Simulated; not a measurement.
# Polarisability and absorbance of two-dimensional TiI2 (model structure), part 2 of 2

A sheet has no bulk dielectric constant, so the results for TiI2 (model structure) are given per area. The structure is a model built here, which may or may not match a known phase.

DFT, PBE, plane-wave PAW, default files, scalar-relativistic, independent-particle optical response without local fields.

So far: The structure; Relaxation.

### 3. Ground state and bands

First the ground state: is it a metal or has it a gap?

This step: DFT, PBE, plane-wave PAW, default files, scalar-relativistic, ground state.

The cell differs from the one that the last finished run ended in (c 30.847 → 18.530 Å).

The input, input.yaml:

```yaml
crystal:
  lattice:
    - [3.8475819738, 0.0, 0.0]
    - [-1.9237909869, 3.3321037324, 0.0]
    - [0.0, 0.0, 18.53]
  atoms:
    - { symbol: I, position: [0.0, 0.0, 0.5952303981] }
    - { symbol: I, position: [0.6666666667, 0.3333333333, 0.4047696019] }
    - { symbol: Ti, position: [0.3333333333, 0.6666666667, 0.5] }
kpoints:
  mp_grid: { grid: [7, 7, 1] }
  band_path:
    path:
      - [0.0, 0.0, 0.0]
      - [0.5, 0.0, 0.0]
      - [0.33333333, 0.33333333, 0.0]
      - [0.0, 0.0, 0.0]
    npoints: 20
scf:
  occupations: { method: fermi_dirac, width: 0.05 }
  n_extra_bands: 7
hamiltonian:
  xc: pbe
  pseudopotentials: { kind: paw }
output:
  forces: true
  stress: true
  populations: true
  write_bands: true
  write_density: true
  write_potential: true
  elf: true
  volumetric_format: npy
```

Started as:

```console
dft run input.yaml --threads 4 --pin off --max-ram 8192MiB --backend cpu --events-out ev --progress --plain --runs-dir out
```

Numbers of over 12 decimals in the logs are rounded to 6 here.

What it wrote:

```text
[...]
Crystal: 3 atoms, lattice volume = 237.565 Å³
Basis set: ecut = 420 eV, 4645 PW (Γ), exchange–correlation on 54×54×250 points (8 copies of the dense FFT grid, shifted against one another)
Bands: 30, of which v1, the nominal top of the filled ones, is band 23 counted from 1 (22 counted from 0)
Symmetry: 12 space group operations
[...]
k-points: 8 of 49
[...]
SCF iter   1: F=—  HF=-17527.327213 eV  |F-HF|=—  |Δ(HF+E_count)|=         —  Δρ=1.86e-3  dr2=4.13e-2  ethr=1.77e-3  ⟨swp⟩=10.5  Hψ=1388  notcnv=0
[...]
SCF iter   7: F=-17527.320610 eV  HF=-17527.320610 eV  |F-HF|=2.15e-8  |Δ(HF+E_count)|=   2.16e-7  Δρ=3.33e-6  dr2=1.75e-8  ethr=2.17e-10  ⟨swp⟩=15.1  Hψ=1825  notcnv=0
SCF 1 converged in 7 iterations: F = -17527.320610 eV  dr2 = 1.75e-8
[...]
NSCF: frozen V_eff on 61 k-points
WARN: The output density's exchange-correlation potential varies sharply where the density is thin. Do not read a vacuum level from v_tot or v_xc, or from such a field of the output density. On a cell that repeats whose density bears no net charge and no dipole along the vacuum's axis use v_es (v_loc + v_h of the components); under efield.dipole_correction with no amplitude use v_es + v_field, which holds any externa [...]
SCF converged after 7 iterations
Free energy (F): -17527.320610 eV
[...]
Internal energy: -17527.301396 eV  (E = F + TS)
E sigma→0 (E₀):  -17527.311003 eV
Entropy (-TS):   -0.019214 eV (-6.405 meV/atom)
Fermi energy:    1.599770 eV
[...]
--- Forces (eV/Å), atoms counted from 1 ---
  atom   1  I      0.00000000     0.00000000     0.00020773
  atom   2  I     -0.00000000    -0.00000000    -0.00020773
  atom   3  Ti    -0.00000000     0.00000000     0.00000000
  max |Σ_I F_I| component: 2.31e-18 eV/Å
--- Stress (GPa, compression-positive) ---
       -0.021980       0.000000       0.000000
        0.000000      -0.021980       0.000000
        0.000000       0.000000       0.000443
  P = ⅓ Tr σ = -0.0145 GPa (-0.145 kbar)
--- Band table (eV; the first three rows and the last of 8) ---
  k-point 0: bands = [... 19 lower, -1.7180, -0.4980, -0.4980, 1.3883, 1.4745, 1.4745, 3.0223, 3.0223, ... 3 higher]
  k-point 1: bands = [... 19 lower, -1.7674, -1.6284, -0.8579, 1.3089, 1.7282, 1.7469, 2.6591, 2.9648, ... 3 higher]
  k-point 2: bands = [... 19 lower, -2.0797, -1.9151, -1.4008, 0.9764, 2.0678, 2.0986, 2.8379, 3.0143, ... 3 higher]
  k-point 7: bands = [... 19 lower, -2.9632, -2.6701, -2.4689, 1.8290, 1.8320, 2.3026, 2.7642, 3.2749, ... 3 higher]
--- Löwdin populations: 3 sites ---
  site symbol       q [e]
     0      I     17.1061
     1      I     17.1061
     2     Ti     11.5613
  spilling = 0.004923 (of n_electrons = 46.000000)
```

The job ended after 1.2 s (4 threads of AMD EPYC 9R45, shared host; peak memory 0.67 GiB; 4.1 s of CPU time).

Read-outs, printed or worked out from the files:

```
free energy         : -17527.3206 eV
Fermi energy        : 1.600 eV
electrons           : 46
symmetry operations : 12
gap on the path     : 0 eV
```

There are states at the Fermi level within the smearing, so the occupations stay smeared and the carriers get a Drude term.

The electronic bands at the labelled points (eV, zero at the Fermi level; # counts the bands kept):

```tsv
point	#4	#5	#6	#7	#8	#9	#10	#11
Γ	-3.32	-2.10	-2.10	-0.21	-0.12	-0.12	1.42	1.42
M	-4.18	-3.71	-3.32	-0.89	0.66	0.89	1.54	1.84
K	-4.79	-4.15	-4.15	0.39	0.39	0.43	1.41	1.41
Γ	-3.32	-2.10	-2.10	-0.21	-0.12	-0.12	1.42	1.42
```

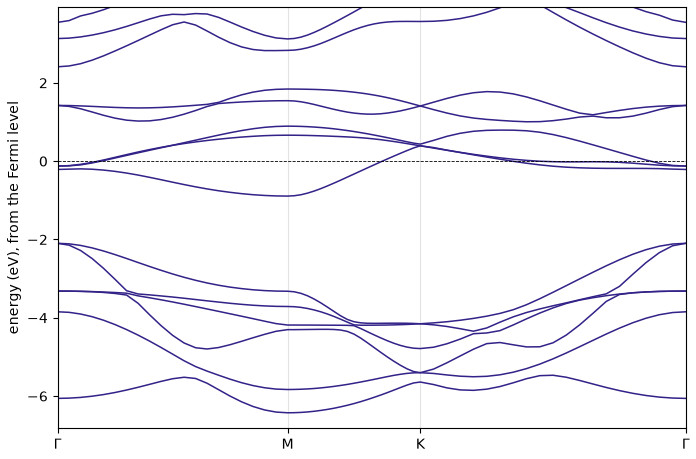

Electronic bands along the path.

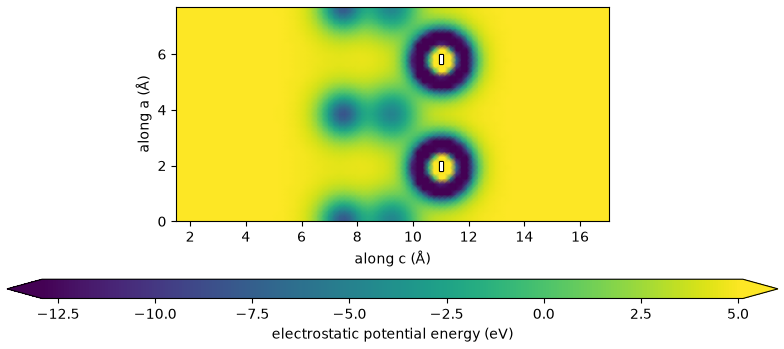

Electrostatic potential energy in the ca plane at fractional y = 0.000, with atoms of I within 0.2 Å of it. With pseudopotentials it is smooth inside the atoms' cores, unlike the true potential. The map starts off the cell's origin, so that atoms lie inside it. The far vacuum is left out of the map.

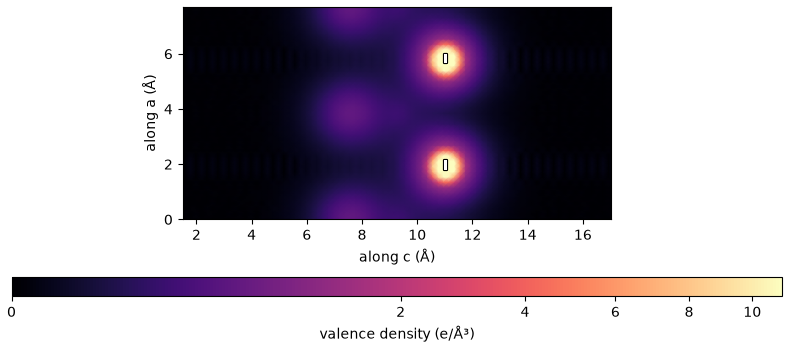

Valence density in the ca plane at fractional y = 0.000, with atoms of I within 0.2 Å of it. It is the smooth field of the valence electrons, not physical close to the nuclei. The map starts off the cell's origin, so that atoms lie inside it. The colour scale is stretched toward low values. The far vacuum is left out of the map.

### 4. Spectrum

With the density converged, the vertical transitions are summed over the zone.

This step: DFT, PBE, plane-wave PAW, default files, scalar-relativistic, independent-particle optical response without local fields.

input.yaml, the sections that differ from step 3:

```yaml
kpoints:
  mp_grid: { grid: [9, 9, 1] }
scf:
  occupations: { method: fermi_dirac, width: 0.05 }
output:
  optics:
    e_range: [0, 15]
    de: 0.05
    sigma: 0.2
    drude_damping: 0.1
    nscf_kmesh: { grid: [24, 24, 1] }
    bands: { spectra_wanted_up_to: 15 }
# crystal, hamiltonian: as in step 3
```

What it wrote:

```text
[...]
Crystal: 3 atoms, lattice volume = 237.565 Å³
Basis set: ecut = 420 eV, 4645 PW (Γ)
Bands: 28, of which v1, the nominal top of the filled ones, is band 23 counted from 1 (22 counted from 0)
Symmetry: 12 space group operations
[...]
k-points: 12 of 81
[...]
SCF iter   1: F=—  HF=-17527.309792 eV  |F-HF|=—  |Δ(HF+E_count)|=         —  Δρ=1.97e-3  dr2=4.71e-2  ethr=1.77e-3  ⟨swp⟩=10.2  Hψ=1867  notcnv=0
[...]
SCF iter  11: F=-17527.302561 eV  HF=-17527.302561 eV  |F-HF|=2.18e-11  |Δ(HF+E_count)|=  7.28e-12  Δρ=2.52e-8  dr2=1.53e-12  ethr=1.00e-12  ⟨swp⟩=4.4  Hψ=995  notcnv=0
SCF 1 converged in 11 iterations: F = -17527.302561 eV  dr2 = 1.53e-12
[...]
WARN: output.optics: on 14 of the rows wanted, those up to 15.000 eV, the energy-loss function is not bounded in the bands left out, and is left empty along some axis. In full: what the bands over the 90 summed would add to eps1, eps2 and the energy-loss function is held between a lower and an upper bound (8 Lanczos steps). eps1, eps2 and their loss function (loss_summed_bands) are given on every row as the summed ba [...]
SCF converged after 11 iterations
Free energy (F): -17527.302561 eV
[...]
Internal energy: -17527.267816 eV  (E = F + TS)
E sigma→0 (E₀):  -17527.285189 eV
Entropy (-TS):   -0.034745 eV (-11.582 meV/atom)
Fermi energy:    1.596313 eV
[...]
--- Band table (eV; the first three rows and the last of 12) ---
  k-point 0: bands = [... 19 lower, -1.7172, -0.4985, -0.4985, 1.3957, 1.4803, 1.4803, 3.0269, 3.0269, ... 1 higher]
  k-point 1: bands = [... 19 lower, -1.7469, -1.2617, -0.7355, 1.3647, 1.6504, 1.6646, 2.7415, 2.9838, ... 1 higher]
  k-point 2: bands = [... 19 lower, -1.9350, -1.8380, -1.1780, 1.1375, 1.9412, 1.9516, 2.6638, 2.9756, ... 1 higher]
  k-point 11: bands = [... 19 lower, -3.1868, -2.5525, -2.5525, 1.9958, 1.9958, 2.0445, 3.0155, 3.0155, ... 1 higher]
```

The job ended after 29 s (4 threads; peak memory 2 GiB).

Numbers from this step:

```
strongest absorbance peak                           : 9.284 eV
peak absorbance                                     : 17.58 %
bands summed                                        : 90
spectra valid up to                                 : 20.78 eV
program's estimate of the k-sum error in Im epsilon : 0.03 %
electrons in the f-sum                              : 28.58
```

The absorbance of the free sheet, E ∥ x or y has structure finer than the step of the table below, so its rows give means over 0.5 eV, whole bins alone (the curve runs from 0.3 to 15 eV). Peaks (eV: height): 4.70: 14.2, 8.00: 16.6, 9.30: 17.6.

Table of absorbance of the free sheet, E ∥ x or y by photon energy; means over each step:

```tsv
photon energy (eV)	absorbance of the free sheet, E ∥ x or y (%)
1.0	1.10
1.5	1.01
2.0	0.743
2.5	0.829
3.0	0.641
3.5	2.86
4.0	6.21
4.5	11.6
5.0	11.6
5.5	8.99
6.0	8.19
6.5	9.57
7.0	13.9
7.5	14.8
8.0	15.9
8.5	13.7
9.0	14.9
9.5	14.8
10.0	12.1
10.5	11.3
11.0	9.39
11.5	7.59
12.0	6.53
12.5	5.62
13.0	4.94
13.5	4.25
14.0	3.73
14.5	3.77
```

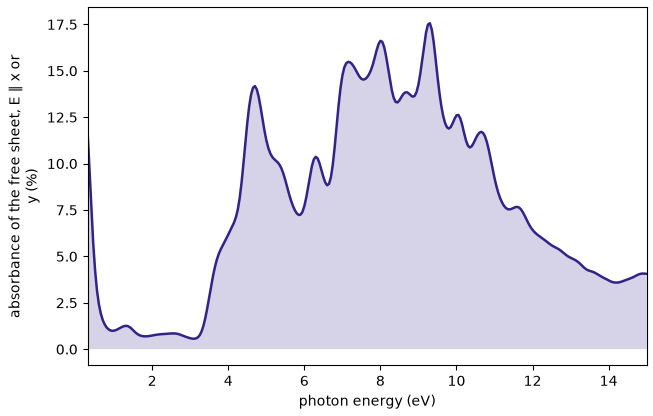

Absorbance of the free sheet, E ∥ x or y, plotted against photon energy.

The Im polarisability per area, E ∥ x or y has structure finer than the step of the table below, so its rows give means over 0.5 eV, whole bins alone (the curve runs from 0.3 to 15 eV). Peaks (eV: height): 4.65: 5.58, 7.10: 4.06, 9.30: 3.64.

The Im polarisability per area, E ∥ x or y by photon energy; means over each step:

```tsv
photon energy (eV)	Im polarisability per area, E ∥ x or y (Å)
1.0	1.79
1.5	1.10
2.0	0.589
2.5	0.527
3.0	0.340
3.5	1.31
4.0	2.60
4.5	4.62
5.0	4.18
5.5	2.84
6.0	2.34
6.5	2.57
7.0	3.66
7.5	3.67
8.0	3.74
8.5	2.95
9.0	3.07
9.5	2.93
10.0	2.19
10.5	1.92
11.0	1.50
11.5	1.13
12.0	0.919
12.5	0.752
13.0	0.630
13.5	0.518
14.0	0.436
14.5	0.425
```

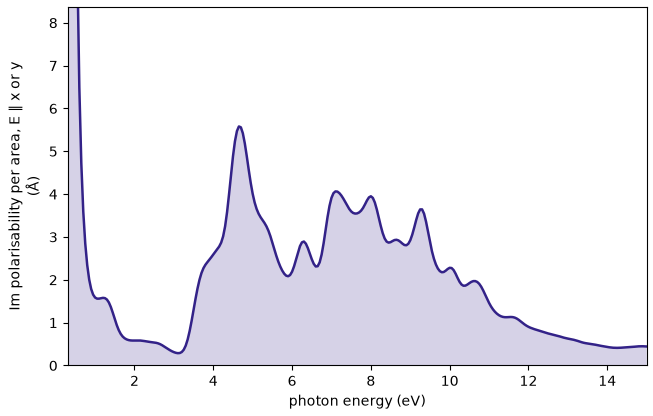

Im polarisability per area, E ∥ x or y against photon energy. Below 1 eV the curve runs off the scale.

Re polarisability per area, E ∥ x or y against photon energy:

```tsv
photon energy (eV)	Re polarisability per area, E ∥ x or y (Å)
2	0.245
4	3.61
6	1.27
8	-0.293
10	-1.47
12	-1.45
14	-0.970
```

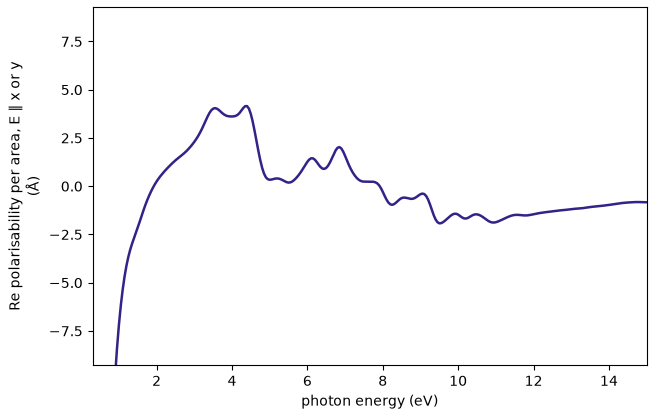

Re polarisability per area, E ∥ x or y, plotted against photon energy. Below 1 eV the curve runs off the scale.

### 5. Outcome

```yaml
gap_on_the_path: 0 eV
strongest_absorbance_peak: 9.28 eV
peak_absorbance: 17.6 %
```

In words: At this level (PBE, independent particles) the TiI2 sheet is metallic or nearly so and absorbs 0.8 % of green light at normal incidence. In the base run the highest peak of the absorbance, the carriers’ rise at the lowest energies apart, is 17.6 % of normally incident light, at 9.28 eV (E ∥ x, up to 15 eV). The carriers' damping of 0.1 eV is typed, not computed; it shapes the response at the lowest energies. The run has no spin polarisation; magnetic order or correlation, untested here, could change the spectrum. Spin-orbit coupling is left out although heavy atoms are present. In the base run the cell is 18.5 Å high, and the in-plane polarisability is (ε − 1) times that height over 4π; a run in another cell uses its own height. The Fermi-Dirac width of 0.05 eV acts as an electron temperature of 580 K in the carriers' term.

[Logs are printed without paths, hosts, clocks, repeated set-up lines and the standing remarks that a program may print on its own settings, such as how far it seeks lower states.]

[Hosts, paths, dates, database ids (printed as entryN), source tags and the programs' standing remarks are cut or masked in the printed files.]
